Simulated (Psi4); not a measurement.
# C2H4O (acetaldehyde) at revPBE/def2-SVPD

What is the vertical ionisation energy of C2H4O (acetaldehyde) at revPBE/def2-SVPD? 

Program for the calculation: Psi4 1.11.

6 further runs of the same task are left out: 4 that didn't finish, 2 set aside as unsound or not needed. Runs told in other sessions of the task aren't counted.

**What was measured.**

NIST CCCBDB quotes, for the gas: dipole moment 2.69 D.

The runs below are set against these values where they give the same quantity.

## (1) Starting point

C2H4O: 7 atoms, total charge 0, spin state singlet. SMILES: `CC=O`. The coordinates come from a PBE0-D4/def2-TZVP relaxation.

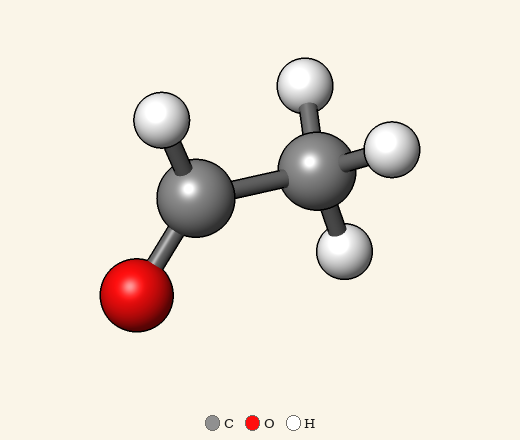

The structure, seen from a chosen angle (carbon grey, oxygen red, hydrogen white).

## (2) Energy and gradient at revPBE/def2-SVPD

job.inp reads:

```
memory 2200 MB

molecule {
  C     -0.94461740     0.60278484    -0.48411004
  C      1.26226146    -0.79967540     0.58180888
  O      2.94653656    -1.68743094    -0.64955556
  H     -2.69652580    -0.34224830     0.07866930
  H     -0.82403397     0.71461883    -2.53548334
  H     -1.01168378     2.50201629     0.33279967
  H      1.26806292    -0.99006531     2.67590888
  units bohr
  symmetry c1
}

set basis def2-SVPD
set reference rks
set puream true
set e_convergence 1e-09
set d_convergence 1e-08
set scf_type pk
set dft_radial_points 99
set dft_spherical_points 590

e_tot = gradient("revpbe")
```

On the command line:

```console
$ psi4 -n 1 job.inp job.out
```

job.out:

```text
[...]
  Running in c1 symmetry.
[...]
  Nuclear repulsion =   69.998184096392080
[...]
  Multiplicity = 1
[...]
  Nalpha       = 12
  Nbeta        = 12
[...]
    Number of basis functions: 95
[...]
   @RKS iter   1:  -153.38129473176306   -1.32437e-01   8.24783e-03 ADIIS/DIIS
[...]
   @RKS iter  11:  -153.68444247113138   -4.52758e-11   5.52169e-09 DIIS
[...]
    Orbital Energies [Eh]
    ---------------------
    Doubly Occupied:
       1A    -18.781948     2A    -10.000406     3A     -9.923418
       4A     -0.963095     5A     -0.686489     6A     -0.521596
       7A     -0.432692     8A     -0.407855     9A     -0.391731
      10A     -0.357224    11A     -0.335753    12A     -0.217604
[...]
  @RKS Final Energy:  -153.68444247113138
   => Energetics <=
    Nuclear Repulsion Energy =             69.9981840963920803
    One-Electron Energy =                -346.3081129007205163
    Two-Electron Energy =                 143.4417644660580606
    DFT Exchange-Correlation Energy =     -20.8162781328610045
    Empirical Dispersion Energy =           0.0000000000000000
    VV10 Nonlocal Energy =                  0.0000000000000000
    Total Energy =                       -153.6844424711313764
[...]
 Multipole Moments:
 ------------------------------------------------------------------------------------
     Multipole            Electronic (a.u.)      Nuclear  (a.u.)        Total (a.u.)
 ------------------------------------------------------------------------------------
 L = 1.  Multiply by 2.5417464519 to convert [e a0] to [Debye]
 Dipole X            :          2.8808005           -3.7623327           -0.8815322
 Dipole Y            :         -1.6828216            2.1694872            0.4866656
 Dipole Z            :         -0.2651814            0.6630046            0.3978232
 Magnitude           :                                                    1.0826845
[...]
  -Total Gradient:
     Atom            X                  Y                   Z
    ------   -----------------  -----------------  -----------------
       1        0.000177692006    -0.000154654835     0.000609097171
       2        0.016602018339    -0.008908682443    -0.010368336487
       3       -0.026756259724     0.014198293619     0.018496422292
       4        0.008861501217     0.004071784278    -0.002904453601
       5       -0.000188976885    -0.000795565787     0.010152091919
       6        0.000962839341    -0.009271124082    -0.004096728116
       7        0.000342224502     0.000859041414    -0.011884816208
[...]
```

Wall time 31 s (1 thread of Intel Xeon Platinum 8259CL at 2.50GHz (Skylake/Cascade Lake), shared host); peak memory 0.89 GiB.

## (3) The doublet cation

input.dat reads:

```
memory 2200 MB

molecule mol {
  1 2
  C     -0.499870     0.318980    -0.256180
  C      0.667960    -0.423170     0.307880
  O      1.559240    -0.892950    -0.343730
  H     -1.426940    -0.181110     0.041630
  H     -0.436060     0.378160    -1.341720
  H     -0.535360     1.324010     0.176110
  H      0.671030    -0.523920     1.416030
  symmetry c1
}

set basis def2-SVPD
set reference uks
set puream true
set e_convergence 1e-09
set d_convergence 1e-08
set scf_type pk
set dft_radial_points 99
set dft_spherical_points 590
set maxiter 100

result, w = gradient("revpbe", return_wfn=True)
oeprop(w, "MAYER_INDICES", "DIPOLE", "WIBERG_LOWDIN_INDICES")
print_variables()
```

On the command line:

```console
$ psi4 input.dat output.dat -n 1
```

output.dat (excerpt; [...] marks lines left out):

```text
[...]
  Running in c1 symmetry.
[...]
  Nuclear repulsion =   69.998184062907569
[...]
  Multiplicity = 2
[...]
  Nalpha       = 12
  Nbeta        = 11
[...]
    Number of basis functions: 95
[...]
   @UKS iter   1:  -153.15623094339915    9.26275e-02   5.88715e-03 ADIIS/DIIS
[...]
   @UKS iter  13:  -153.31669499277990   -3.78009e-12   2.55626e-09 DIIS
[...]
   @S^2 Observed:                7.543176181E-01
[...]
  @UKS Final Energy:  -153.31669499277990
   => Energetics <=
    Nuclear Repulsion Energy =             69.9981840629075691
    One-Electron Energy =                -338.9067092422483256
    Two-Electron Energy =                 136.0546709825225378
    DFT Exchange-Correlation Energy =     -20.4628407959616965
    Empirical Dispersion Energy =           0.0000000000000000
    VV10 Nonlocal Energy =                  0.0000000000000000
    Total Energy =                       -153.3166949927799010
  UHF NO Occupations:
  HONO-2 :   10  A 1.9993470
  HONO-1 :   11  A 1.9990276
[...]
  -Total Gradient:
     Atom            X                  Y                   Z
    ------   -----------------  -----------------  -----------------
       1        0.006214328483    -0.004902292308     0.013718989265
       2        0.008768033400    -0.005521395403     0.003672403548
       3       -0.011506679202     0.006561977011     0.002849752331
       4        0.007661152603     0.008981216516    -0.007363130092
       5       -0.002686856022     0.000671356281     0.010296485782
       6       -0.003550609504    -0.009954226159    -0.009055192957
       7       -0.004898535199     0.004162567192    -0.014115917850
[...]
 Multipole Moments:
 ------------------------------------------------------------------------------------
     Multipole            Electronic (a.u.)      Nuclear  (a.u.)        Total (a.u.)
 ------------------------------------------------------------------------------------
 L = 1.  Multiply by 2.5417464519 to convert [e a0] to [Debye]
 Dipole X            :          2.9935922           -3.7623327           -0.7687405
 Dipole Y            :         -1.7752446            2.1694872            0.3942426
 Dipole Z            :          0.0216004            0.6630046            0.6846050
 Magnitude           :                                                    1.1023036
[...]
```

Run time: 49 s. Hardware: 1 thread of Intel Xeon Platinum 8259CL at 2.50GHz (Skylake/Cascade Lake), shared host; peak memory 0.9 GiB.

## (4) What came out

Level: revPBE/def2-SVPD.

| quantity | value |
| --- | --- |
| singlet C2H4O: total energy | -153.68444 Eh |
| singlet C2H4O: dipole moment | 2.75 D |
| singlet C2H4O: HOMO energy | -5.92 eV |
| singlet C2H4O: LUMO energy | -1.91 eV |
| singlet C2H4O: HOMO–LUMO gap | 4.01 eV |
| singlet C2H4O: largest force on an atom | 1.825 eV/Å |
| doublet cation: total energy | -153.31669 Eh |
| doublet cation: HOMO energy (highest over α and β) | -15.92 eV |
| doublet cation: LUMO energy (lowest over α and β) | -14.08 eV |
| doublet cation: ⟨S²⟩ | 0.754 |
| doublet cation: largest force on an atom | 0.814 eV/Å |
| vertical ionisation energy (to the doublet cation) | 10.007 eV |

In words: The vertical ionisation energy comes to 10.01 eV (966 kJ/mol). The largest force (singlet C2H4O) is 1.83 eV/Å: the shape isn't a stationary point for this species at this level. −ε(HOMO) before ionisation, 5.92 eV, is 4.09 eV below this ionisation energy. At revPBE/def2-SVPD: The measured dipole moment is 2.69 D (NIST CCCBDB); the computed value is 0.06 D (2.3 %) too high.
